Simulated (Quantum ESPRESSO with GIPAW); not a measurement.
# ¹H NMR spectrum of AlH₃O₃, calculated

AlH₃O₃ in the triclinic space group P1̄. Shieldings were computed by the GIPAW method with PBEsol in Quantum ESPRESSO, after the atoms had been relaxed in the given cell. Shifts (zero: tetramethylsilane) follow from the shieldings by a line fitted to 11 measured values of other solids, which scatter about it by 0.6 ppm. The spectrum is drawn from the tensors for spinning at 30 kHz in 9.4 T, with lines 0.50 ppm wide; couplings between nuclei are left out.

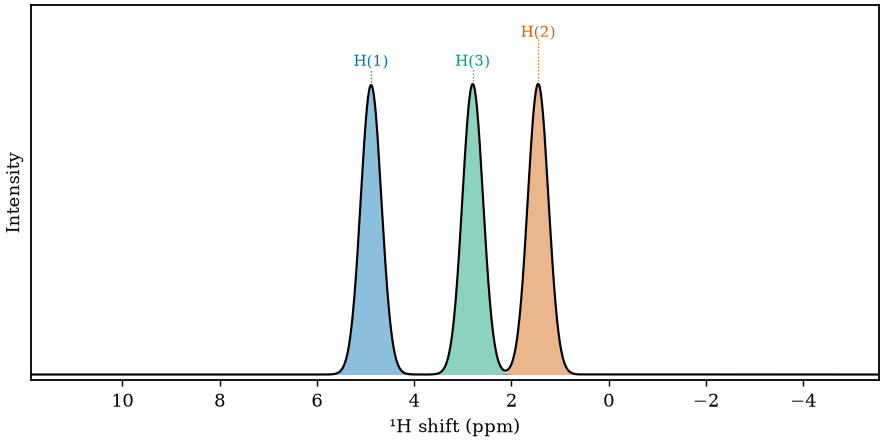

| site | neighbours | atoms in the computed cell | shift (ppm) |
| --- | --- | --- | --- |
| H(1) | one O at 1.00 Å, with a hydrogen bond to O at 1.83 Å | 2 | 4.88 |
| H(3) | one O at 0.98 Å, with a hydrogen bond to O at 2.36 Å | 2 | 2.79 |
| H(2) | one O at 0.98 Å, with a hydrogen bond to O at 2.26 Å | 2 | 1.45 |

Each line's area counts the atoms of its site, here 1 : 1 : 1 from left to right. H(2) is the most shielded site and therefore stands farthest to the right. NMR of AlH₃O₃ has been measured on another structure (P2₁/c).

Wall times in the study that this comes from, which may hold more runs than are used here (PBEsol, AlH3O3, 14 atoms, k-mesh 4×5×4, cutoff 55 Ry), all on 4 MPI ranks of Arm Neoverse V1, shared host:

| program | run | wall time |
| --- | --- | --- |
| Quantum ESPRESSO's pw.x | SCF | 2.4 min |
| Quantum ESPRESSO's gipaw.x | NMR shieldings | 15 min |

Each time is that of one step. Some steps read the files of earlier runs, which need not all be listed here.

[This study's Quantum ESPRESSO runs used a patched development version (8.0dev).]
